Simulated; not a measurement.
# C: one atom moved over a plane

Aim: for C, map the energy of atom 1 (C) over a plane.

Computed with an electronic-structure code (DFT LDA, scalar-relativistic, plane waves, PAW, unless a step's input says otherwise).

### 1 The structure to begin with

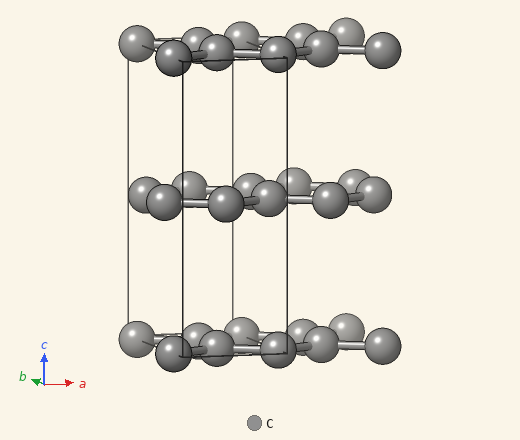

The starting structure, seen slightly off an axis (carbon grey). 2×1×1 cells are drawn. The cell drawn here is the conventional one.

Structure file:

```xyz
2
Lattice="0.0000 2.1270 3.3480 1.2280 0.0000 3.3480 1.2280 2.1270 0.0000" Properties=species:S:1:pos:R:3 pbc="T T T"
C     1.2280    0.7090    3.3480
C     1.2280    3.5450    3.3480
```

No relaxation comes first: the listed cell is the starting point.

### 2 The reference cell

The reference gives a free energy of -485.9610 eV, pressure -3.82 GPa, largest force 0.035 eV/Å and gap on the mesh 0.33 eV. It was computed beforehand with the settings of the runs below.

### 3 Setting up one atom moved over a plane

Atom 1 (C) is moved by p along (0.707, 0.707, 0.000) and q along (0.000, 0.000, 1.000) (Å), all else fixed; its images in the other cells move with it. Points alike by symmetry are run once.

### 4 p = -0.600, q = -0.600

The input, input.yaml:

```yaml
crystal:
  lattice:
    - [0.0, 2.127, 3.348]
    - [1.228, 0.0, 3.348]
    - [1.228, 2.127, 0.0]
  atoms:
    - { symbol: C, position: [0.1500772482, 0.6707112823, -0.0162031949] }
    - { symbol: C, position: [0.83333, 0.16667, 0.83333] }
basis:
  ecutwfc: 420
kpoints:
  mp_grid: { grid: [14, 14, 14] }
hamiltonian:
  xc: lda
scf:
  occupations: { method: gaussian, width: 0.05 }
output:
  forces: true
  stress: true
  eigenvalues: true
```

On the command line:

```sh
> dft run input.yaml --threads 1 --pin off --max-ram 2560MiB --backend cpu --events-out ev --progress --plain --runs-dir out
```

Log (excerpt; [...] marks lines left out):

```text
Warning: RAYON_NUM_THREADS=1 ignored (pool sized by the plan → 1); use --threads N
[...]
Pseudopotentials: kind: paw
Pseudopotential: C, paw, valence charge 4, recommended cutoff 420 eV (normal), C.paw
Functional definition: SPW92
[...]
Crystal: 2 atoms, lattice volume = 17.490 Å³
Basis set: ecut = 420 eV, 333 PW (Γ)
Bands: 8, of which v1, the nominal top of the filled ones, is band 4 counted from 1 (3 counted from 0)
Symmetry: 2 space group operations
Space group: P-1 (ITA 2), of the structure as read, at distance tolerance 2.6e-5 Å
k-points: 1376 of 2744
[...]
SCF iter   1: F=—  HF=-481.050786 eV  |F-HF|=—  |Δ(HF+E_count)|=         —  Δρ=1.58e-2  dr2=2.64e-2  ethr=1.77e-3  ⟨swp⟩=4.1  Hψ=71239  notcnv=0
[...]
SCF iter   6: F=-481.041891 eV  HF=-481.041891 eV  |F-HF|=1.51e-10  |Δ(HF+E_count)|=   1.21e-8  Δρ=1.62e-6  dr2=2.92e-10  ethr=4.31e-10  ⟨swp⟩=2.5  Hψ=40461  notcnv=0
[...]
SCF converged after 6 iterations
Free energy (F): -481.041891 eV
[...]
E sigma→0 (E₀):  -481.041499 eV
Entropy (-TS):   -0.000782 eV (-0.391 meV/atom)
Fermi energy:    6.557537 eV
[...]
--- Forces (eV/Å), atoms counted from 1 ---
  atom   1  C     -2.90861253     8.74734415     1.48609923
  atom   2  C      2.90861253    -8.74734415    -1.48609923
[...]
--- Stress (GPa, compression-positive) ---
       40.407099       2.099911      16.871613
        2.099912      43.428307     -47.298327
       16.871613     -47.298327     -15.650752
  P = ⅓ Tr σ = 22.7282 GPa (227.282 kbar)
--- Band table (eV; the first three rows and the last of 1376) ---
  k-point 0: bands = ["-12.5461", "0.8947", "1.3964", "6.2997", "8.0401", "13.6266", "16.3414", "21.8944"]
[...]
```

It took 6.5 s on 1 thread of Intel Xeon 6975P-C (Granite Rapids), shared host; peak memory 0.51 GiB.

### 5 p = -0.600, q = 0.000

input.yaml: that of step 4 with these lines changed.

```diff
@@ -6,3 +6,3 @@
   atoms:
-    - { symbol: C, position: [0.1500772482, 0.6707112823, -0.0162031949] }
+    - { symbol: C, position: [0.2396829829, 0.7603170171, -0.1058089297] }
     - { symbol: C, position: [0.83333, 0.16667, 0.83333] }
```

On the command line:

```sh
> dft run input.yaml --threads 1 --pin off --max-ram 2560MiB --backend cpu --events-out ev --progress --plain --runs-dir out
```

Log (excerpt; [...] marks lines left out):

```text
Warning: RAYON_NUM_THREADS=1 ignored (pool sized by the plan → 1); use --threads N
[...]
[... 3 set-up lines as earlier in the session ...]
[...]
Crystal: 2 atoms, lattice volume = 17.490 Å³
Basis set: ecut = 420 eV, 333 PW (Γ)
Bands: 8, of which v1, the nominal top of the filled ones, is band 4 counted from 1 (3 counted from 0)
Symmetry: 4 space group operations
Space group: C2/m (ITA 12), of the structure as read, at distance tolerance 2.6e-5 Å
k-points: 744 of 2744
[...]
SCF iter   1: F=—  HF=-480.871277 eV  |F-HF|=—  |Δ(HF+E_count)|=         —  Δρ=1.83e-2  dr2=4.60e-2  ethr=1.77e-3  ⟨swp⟩=5.3  Hψ=40918  notcnv=0
[...]
SCF iter   6: F=-480.853345 eV  HF=-480.853345 eV  |F-HF|=8.19e-12  |Δ(HF+E_count)|=   1.98e-9  Δρ=7.97e-7  dr2=6.54e-11  ethr=7.24e-11  ⟨swp⟩=2.3  Hψ=19988  notcnv=0
[...]
SCF converged after 6 iterations
Free energy (F): -480.853345 eV
[...]
E sigma→0 (E₀):  -480.853245 eV
Entropy (-TS):   -0.000200 eV (-0.100 meV/atom)
Fermi energy:    6.847551 eV
[...]
--- Forces (eV/Å), atoms counted from 1 ---
  atom   1  C     -7.69536105    20.76194858     0.00000000
  atom   2  C      7.69536105   -20.76194858     0.00000000
[...]
--- Stress (GPa, compression-positive) ---
       90.467062     -29.586741       0.000000
      -29.586744     184.360405       0.000000
        0.000000       0.000000      -0.829253
  P = ⅓ Tr σ = 91.3327 GPa (913.327 kbar)
--- Band table (eV; the first three rows and the last of 744) ---
  k-point 0: bands = ["-12.7622", "-2.3774", "-0.4843", "6.7815", "10.5495", "14.5609", "18.9457", "19.8859"]
[...]
```

Wall time 3.7 s (1 thread of Intel Xeon 6975P-C (Granite Rapids), shared host); peak memory 0.41 GiB.

### 6 p = 0.000, q = -0.600

input.yaml: that of step 5 with these lines changed.

```diff
@@ -6,3 +6,3 @@
   atoms:
-    - { symbol: C, position: [0.2396829829, 0.7603170171, -0.1058089297] }
+    - { symbol: C, position: [0.0770642652, 0.7437242652, 0.2562757348] }
     - { symbol: C, position: [0.83333, 0.16667, 0.83333] }
```

On the command line:

```sh
> dft run input.yaml --threads 1 --pin off --max-ram 2560MiB --backend cpu --events-out ev --progress --plain --runs-dir out
```

Log (excerpt; [...] marks lines left out):

```text
Warning: RAYON_NUM_THREADS=1 ignored (pool sized by the plan → 1); use --threads N
[...]
[... 3 set-up lines as earlier in the session ...]
[...]
Crystal: 2 atoms, lattice volume = 17.490 Å³
Basis set: ecut = 420 eV, 333 PW (Γ)
Bands: 8, of which v1, the nominal top of the filled ones, is band 4 counted from 1 (3 counted from 0)
[... 2 set-up lines as earlier in the session ...]
k-points: 744 of 2744
[...]
SCF iter   1: F=—  HF=-482.877177 eV  |F-HF|=—  |Δ(HF+E_count)|=         —  Δρ=1.12e-2  dr2=1.23e-2  ethr=1.77e-3  ⟨swp⟩=4.7  Hψ=37918  notcnv=0
[...]
SCF iter   6: F=-482.872831 eV  HF=-482.872831 eV  |F-HF|=4.67e-10  |Δ(HF+E_count)|=  7.98e-10  Δρ=1.95e-6  dr2=7.75e-10  ethr=3.72e-10  ⟨swp⟩=2.2  Hψ=20047  notcnv=0
[...]
SCF converged after 6 iterations
Free energy (F): -482.872831 eV
[...]
E sigma→0 (E₀):  -482.872561 eV
Entropy (-TS):   -0.000539 eV (-0.269 meV/atom)
Fermi energy:    6.199558 eV
[...]
--- Forces (eV/Å), atoms counted from 1 ---
  atom   1  C      0.00000000     0.24437001     9.70515668
  atom   2  C      0.00000000    -0.24437001    -9.70515668
[...]
--- Stress (GPa, compression-positive) ---
        0.816078       0.000000       0.000000
        0.000000      -0.781538       3.115974
        0.000000       3.115973     -64.318837
  P = ⅓ Tr σ = -21.4281 GPa (-214.281 kbar)
--- Band table (eV; the first three rows and the last of 744) ---
  k-point 0: bands = ["-11.8351", "1.2341", "6.1567", "6.4136", "6.4691", "14.8738", "14.9071", "19.1247"]
[...]
```

Run time: 3.4 s. Hardware: 1 thread of Intel Xeon 6975P-C (Granite Rapids), shared host; peak memory 0.41 GiB.

### 7 At p = 0.600, q = -0.600

input.yaml: that of step 6 with these lines changed.

```diff
@@ -6,3 +6,3 @@
   atoms:
-    - { symbol: C, position: [0.0770642652, 0.7437242652, 0.2562757348] }
+    - { symbol: C, position: [0.0040512823, 0.8167372482, 0.5287546645] }
     - { symbol: C, position: [0.83333, 0.16667, 0.83333] }
```

On the command line:

```sh
> dft run input.yaml --threads 1 --pin off --max-ram 2560MiB --backend cpu --events-out ev --progress --plain --runs-dir out
```

Log (excerpt; [...] marks lines left out):

```text
[...]
SCF converged after 6 iterations
Free energy (F): -476.634333 eV
[...]
E sigma→0 (E₀):  -476.634031 eV
Entropy (-TS):   -0.000605 eV (-0.303 meV/atom)
Fermi energy:    5.904107 eV
[...]
--- Forces (eV/Å), atoms counted from 1 ---
  atom   1  C    -31.44174403   -10.43137913   -14.47268158
  atom   2  C     31.44174403    10.43137913    14.47268158
[...]
--- Stress (GPa, compression-positive) ---
      180.647581      60.887116     172.010002
       60.887115      61.235354      59.330323
      172.009999      59.330322      67.085326
  P = ⅓ Tr σ = 102.9894 GPa (1029.894 kbar)
--- Band table (eV; the first three rows and the last of 1376) ---
  k-point 0: bands = ["-12.7968", "0.5781", "1.0151", "6.7141", "7.8338", "11.5275", "13.8668", "22.3679"]
[...]
```

Wall time 6.4 s (1 thread of Intel Xeon 6975P-C (Granite Rapids), shared host); peak memory 0.51 GiB.

### 8 Point p = 0.600, q = 0.000

input.yaml: that of step 7 with these lines changed.

```diff
@@ -6,3 +6,3 @@
   atoms:
-    - { symbol: C, position: [0.0040512823, 0.8167372482, 0.5287546645] }
+    - { symbol: C, position: [0.0936570171, 0.9063429829, 0.4391489297] }
     - { symbol: C, position: [0.83333, 0.16667, 0.83333] }
```

On the command line:

```sh
> dft run input.yaml --threads 1 --pin off --max-ram 2560MiB --backend cpu --events-out ev --progress --plain --runs-dir out
```

Log (excerpt; [...] marks lines left out):

```text
[...]
SCF converged after 6 iterations
Free energy (F): -467.261794 eV
[...]
E sigma→0 (E₀):  -467.261794 eV
Fermi energy:    5.569557 eV
[...]
--- Forces (eV/Å), atoms counted from 1 ---
  atom   1  C   -105.59506459   -34.70502061     0.00000000
  atom   2  C    105.59506459    34.70502061     0.00000000
[...]
--- Stress (GPa, compression-positive) ---
      685.182798     263.511250       0.000000
      263.511248     135.867176       0.000000
        0.000000       0.000000      -0.425240
  P = ⅓ Tr σ = 273.5416 GPa (2735.416 kbar)
--- Band table (eV; the first three rows and the last of 744) ---
  k-point 0: bands = ["-12.3658", "-1.5924", "-0.9613", "4.5245", "10.7158", "14.5896", "15.2383", "21.8415"]
[...]
```

It took 3.8 s on 1 thread of Intel Xeon 6975P-C (Granite Rapids), shared host; peak memory 0.41 GiB.

### 9 Point p = -0.600, q = -0.300

input.yaml: that of step 8 with these lines changed.

```diff
@@ -6,3 +6,3 @@
   atoms:
-    - { symbol: C, position: [0.0936570171, 0.9063429829, 0.4391489297] }
+    - { symbol: C, position: [0.1948801156, 0.7155141497, -0.0610060623] }
     - { symbol: C, position: [0.83333, 0.16667, 0.83333] }
```

On the command line:

```sh
> dft run input.yaml --threads 1 --pin off --max-ram 2560MiB --backend cpu --events-out ev --progress --plain --runs-dir out
```

Log (excerpt; [...] marks lines left out):

```text
Warning: RAYON_NUM_THREADS=1 ignored (pool sized by the plan → 1); use --threads N
[...]
[... 3 set-up lines as earlier in the session ...]
[...]
Crystal: 2 atoms, lattice volume = 17.490 Å³
Basis set: ecut = 420 eV, 333 PW (Γ)
Bands: 8, of which v1, the nominal top of the filled ones, is band 4 counted from 1 (3 counted from 0)
[... 2 set-up lines as earlier in the session ...]
k-points: 1376 of 2744
[...]
SCF iter   1: F=—  HF=-481.066475 eV  |F-HF|=—  |Δ(HF+E_count)|=         —  Δρ=2.07e-2  dr2=4.17e-2  ethr=1.77e-3  ⟨swp⟩=5.1  Hψ=74571  notcnv=0
[...]
SCF iter   6: F=-481.052252 eV  HF=-481.052252 eV  |F-HF|=6.78e-11  |Δ(HF+E_count)|=   1.97e-9  Δρ=2.42e-6  dr2=3.52e-10  ethr=1.17e-10  ⟨swp⟩=2.2  Hψ=37512  notcnv=0
[...]
SCF converged after 6 iterations
Free energy (F): -481.052252 eV
[...]
E sigma→0 (E₀):  -481.051784 eV
Entropy (-TS):   -0.000937 eV (-0.468 meV/atom)
Fermi energy:    6.907886 eV
[...]
--- Forces (eV/Å), atoms counted from 1 ---
  atom   1  C     -6.08599936    16.93685795    -1.01311297
  atom   2  C      6.08599936   -16.93685795     1.01311297
[...]
--- Stress (GPa, compression-positive) ---
       71.536594     -16.142662      17.485199
      -16.142665     134.824303     -45.727895
       17.485199     -45.727894      -0.139177
  P = ⅓ Tr σ = 68.7406 GPa (687.406 kbar)
--- Band table (eV; the first three rows and the last of 1376) ---
  k-point 0: bands = ["-12.7891", "-1.2859", "-0.0452", "7.1029", "8.9951", "14.2682", "17.9757", "20.3836"]
[...]
```

Wall time 6.5 s (1 thread of Intel Xeon 6975P-C (Granite Rapids), shared host); peak memory 0.51 GiB.

### 10 p = -0.300, q = -0.600

input.yaml: that of step 9 with these lines changed.

```diff
@@ -6,3 +6,3 @@
   atoms:
-    - { symbol: C, position: [0.1948801156, 0.7155141497, -0.0610060623] }
+    - { symbol: C, position: [0.1135707567, 0.7072177738, 0.1200362699] }
     - { symbol: C, position: [0.83333, 0.16667, 0.83333] }
```

On the command line:

```sh
> dft run input.yaml --threads 1 --pin off --max-ram 2560MiB --backend cpu --events-out ev --progress --plain --runs-dir out
```

Log (excerpt; [...] marks lines left out):

```text
[...]
SCF converged after 6 iterations
Free energy (F): -482.309504 eV
[...]
E sigma→0 (E₀):  -482.309267 eV
Entropy (-TS):   -0.000475 eV (-0.237 meV/atom)
Fermi energy:    6.494916 eV
[...]
--- Forces (eV/Å), atoms counted from 1 ---
  atom   1  C      0.91241117     4.00303768     6.24379998
  atom   2  C     -0.91241117    -4.00303768    -6.24379998
[...]
--- Stress (GPa, compression-positive) ---
        6.685954       6.128257      -4.107127
        6.128259      12.250546     -19.979629
       -4.107126     -19.979620     -42.363761
  P = ⅓ Tr σ = -7.8091 GPa (-78.091 kbar)
--- Band table (eV; the first three rows and the last of 1376) ---
  k-point 0: bands = ["-12.2276", "1.0714", "3.2070", "6.1150", "10.0257", "10.5489", "17.4929", "20.2665"]
[...]
```

It took 6.2 s on 1 thread of Intel Xeon 6975P-C (Granite Rapids), shared host; peak memory 0.51 GiB.

### 11 p = -0.300, q = 0.000

input.yaml: that of step 10 with these lines changed.

```diff
@@ -6,3 +6,3 @@
   atoms:
-    - { symbol: C, position: [0.1135707567, 0.7072177738, 0.1200362699] }
+    - { symbol: C, position: [0.2031764915, 0.7968235085, 0.0304305352] }
     - { symbol: C, position: [0.83333, 0.16667, 0.83333] }
```

On the command line:

```sh
> dft run input.yaml --threads 1 --pin off --max-ram 2560MiB --backend cpu --events-out ev --progress --plain --runs-dir out
```

Log (excerpt; [...] marks lines left out):

```text
[...]
SCF converged after 6 iterations
Free energy (F): -484.077187 eV
[...]
E sigma→0 (E₀):  -484.077122 eV
Entropy (-TS):   -0.000131 eV (-0.065 meV/atom)
Fermi energy:    7.080812 eV
[...]
--- Forces (eV/Å), atoms counted from 1 ---
  atom   1  C      3.83822734    10.42527668     0.00000000
  atom   2  C     -3.83822734   -10.42527668     0.00000000
[...]
--- Stress (GPa, compression-positive) ---
       10.515627     -17.084189       0.000000
      -17.084186      71.885063       0.000000
        0.000000       0.000000      -0.949753
  P = ⅓ Tr σ = 27.1503 GPa (271.503 kbar)
--- Band table (eV; the first three rows and the last of 744) ---
  k-point 0: bands = ["-12.8945", "-0.3225", "-0.1167", "8.7326", "9.7071", "10.8015", "18.7285", "19.2525"]
[...]
```

It took 3.5 s on 1 thread of Intel Xeon 6975P-C (Granite Rapids), shared host; peak memory 0.41 GiB.

### 12 Point p = 0.000, q = -0.300

input.yaml: that of step 11 with these lines changed.

```diff
@@ -6,3 +6,3 @@
   atoms:
-    - { symbol: C, position: [0.2031764915, 0.7968235085, 0.0304305352] }
+    - { symbol: C, position: [0.1218671326, 0.7885271326, 0.2114728674] }
     - { symbol: C, position: [0.83333, 0.16667, 0.83333] }
```

On the command line:

```sh
> dft run input.yaml --threads 1 --pin off --max-ram 2560MiB --backend cpu --events-out ev --progress --plain --runs-dir out
```

Log (excerpt; [...] marks lines left out):

```text
[...]
SCF converged after 7 iterations
Free energy (F): -485.177375 eV
[...]
E sigma→0 (E₀):  -485.177333 eV
Entropy (-TS):   -0.000084 eV (-0.042 meV/atom)
Fermi energy:    6.743800 eV
[...]
--- Forces (eV/Å), atoms counted from 1 ---
  atom   1  C      0.00000000     0.04421421     5.21885803
  atom   2  C      0.00000000    -0.04421421    -5.21885803
[...]
--- Stress (GPa, compression-positive) ---
       -5.854559       0.000000       0.000000
        0.000000      -6.419952       0.684568
        0.000000       0.684568     -15.720339
  P = ⅓ Tr σ = -9.3316 GPa (-93.316 kbar)
--- Band table (eV; the first three rows and the last of 744) ---
  k-point 0: bands = ["-12.5091", "0.5475", "4.5577", "4.5907", "9.0230", "15.1263", "15.1939", "19.3671"]
[...]
```

Wall time 3.5 s (1 thread of Intel Xeon 6975P-C (Granite Rapids), shared host); peak memory 0.41 GiB.

### 13 At p = 0.300, q = -0.600

input.yaml: that of step 12 with these lines changed.

```diff
@@ -6,3 +6,3 @@
   atoms:
-    - { symbol: C, position: [0.1218671326, 0.7885271326, 0.2114728674] }
+    - { symbol: C, position: [0.0405577738, 0.7802307567, 0.3925151996] }
     - { symbol: C, position: [0.83333, 0.16667, 0.83333] }
```

On the command line:

```sh
> dft run input.yaml --threads 1 --pin off --max-ram 2560MiB --backend cpu --events-out ev --progress --plain --runs-dir out
```

Log (excerpt; [...] marks lines left out):

```text
[...]
SCF converged after 6 iterations
Free energy (F): -481.883762 eV
[...]
E sigma→0 (E₀):  -481.883557 eV
Entropy (-TS):   -0.000411 eV (-0.205 meV/atom)
Fermi energy:    6.616030 eV
[...]
--- Forces (eV/Å), atoms counted from 1 ---
  atom   1  C     -7.63972516    -4.07752331     4.85007517
  atom   2  C      7.63972516     4.07752331    -4.85007517
[...]
--- Stress (GPa, compression-positive) ---
       30.423618      15.954981      42.537729
       15.954980      14.424115      25.379913
       42.537718      25.379908     -37.825339
  P = ⅓ Tr σ = 2.3408 GPa (23.408 kbar)
--- Band table (eV; the first three rows and the last of 1376) ---
  k-point 0: bands = ["-12.2785", "1.0591", "3.0557", "6.7096", "9.7288", "10.4657", "15.1818", "21.7084"]
[...]
```

Wall time 6.4 s (1 thread of Intel Xeon 6975P-C (Granite Rapids), shared host); peak memory 0.52 GiB.

### 14 p = 0.300, q = 0.000

input.yaml: that of step 13 with these lines changed.

```diff
@@ -6,3 +6,3 @@
   atoms:
-    - { symbol: C, position: [0.0405577738, 0.7802307567, 0.3925151996] }
+    - { symbol: C, position: [0.1301635085, 0.8698364915, 0.3029094648] }
     - { symbol: C, position: [0.83333, 0.16667, 0.83333] }
```

On the command line:

```sh
> dft run input.yaml --threads 1 --pin off --max-ram 2560MiB --backend cpu --events-out ev --progress --plain --runs-dir out
```

Log (excerpt; [...] marks lines left out):

```text
[...]
SCF converged after 6 iterations
Free energy (F): -483.001729 eV
[...]
E sigma→0 (E₀):  -483.001556 eV
Entropy (-TS):   -0.000347 eV (-0.173 meV/atom)
Fermi energy:    7.218086 eV
[...]
--- Forces (eV/Å), atoms counted from 1 ---
  atom   1  C    -20.31994731   -12.02074587     0.00000000
  atom   2  C     20.31994731    12.02074587     0.00000000
[...]
--- Stress (GPa, compression-positive) ---
      118.312830      58.999338       0.000000
       58.999337      27.259274       0.000000
        0.000000       0.000000      -0.161717
  P = ⅓ Tr σ = 48.4701 GPa (484.701 kbar)
--- Band table (eV; the first three rows and the last of 744) ---
  k-point 0: bands = ["-12.8717", "-0.2007", "0.0819", "8.6291", "9.5177", "10.7291", "17.4826", "18.9802"]
[...]
```

Wall time 3.6 s (1 thread of Intel Xeon 6975P-C (Granite Rapids), shared host); peak memory 0.41 GiB.

### 15 At p = 0.600, q = -0.300

input.yaml: that of step 14 with these lines changed.

```diff
@@ -6,3 +6,3 @@
   atoms:
-    - { symbol: C, position: [0.1301635085, 0.8698364915, 0.3029094648] }
+    - { symbol: C, position: [0.0488541497, 0.8615401156, 0.4839517971] }
     - { symbol: C, position: [0.83333, 0.16667, 0.83333] }
```

On the command line:

```sh
> dft run input.yaml --threads 1 --pin off --max-ram 2560MiB --backend cpu --events-out ev --progress --plain --runs-dir out
```

Log (excerpt; [...] marks lines left out):

```text
Warning: RAYON_NUM_THREADS=1 ignored (pool sized by the plan → 1); use --threads N
[...]
[... 3 set-up lines as earlier in the session ...]
[...]
Crystal: 2 atoms, lattice volume = 17.490 Å³
Basis set: ecut = 420 eV, 333 PW (Γ)
Bands: 8, of which v1, the nominal top of the filled ones, is band 4 counted from 1 (3 counted from 0)
[... 2 set-up lines as earlier in the session ...]
k-points: 1376 of 2744
[...]
SCF iter   1: F=—  HF=-471.020450 eV  |F-HF|=—  |Δ(HF+E_count)|=         —  Δρ=3.10e-2  dr2=1.14e-1  ethr=1.77e-3  ⟨swp⟩=5.4  Hψ=75782  notcnv=0
[...]
SCF iter   6: F=-470.972683 eV  HF=-470.972683 eV  |F-HF|=5.81e-11  |Δ(HF+E_count)|=   6.74e-9  Δρ=1.95e-6  dr2=2.63e-10  ethr=3.10e-10  ⟨swp⟩=2.3  Hψ=37764  notcnv=0
[...]
SCF converged after 6 iterations
Free energy (F): -470.972683 eV
[...]
E sigma→0 (E₀):  -470.972683 eV
Fermi energy:    5.806051 eV
[...]
--- Forces (eV/Å), atoms counted from 1 ---
  atom   1  C    -76.05086744   -25.03613656   -20.31964957
  atom   2  C     76.05086744    25.03613656    20.31964957
[...]
--- Stress (GPa, compression-positive) ---
      482.082349     182.116655     208.941023
      182.116653     113.721307      68.904990
      208.941022      68.904990      54.761462
  P = ⅓ Tr σ = 216.8550 GPa (2168.550 kbar)
--- Band table (eV; the first three rows and the last of 1376) ---
  k-point 0: bands = ["-12.5373", "-0.8099", "-0.2906", "5.3175", "9.5312", "13.5972", "14.4650", "21.7261"]
[...]
```

It took 6.9 s on 1 thread of Intel Xeon 6975P-C (Granite Rapids), shared host; peak memory 0.51 GiB.

[end of part 1 of 2]
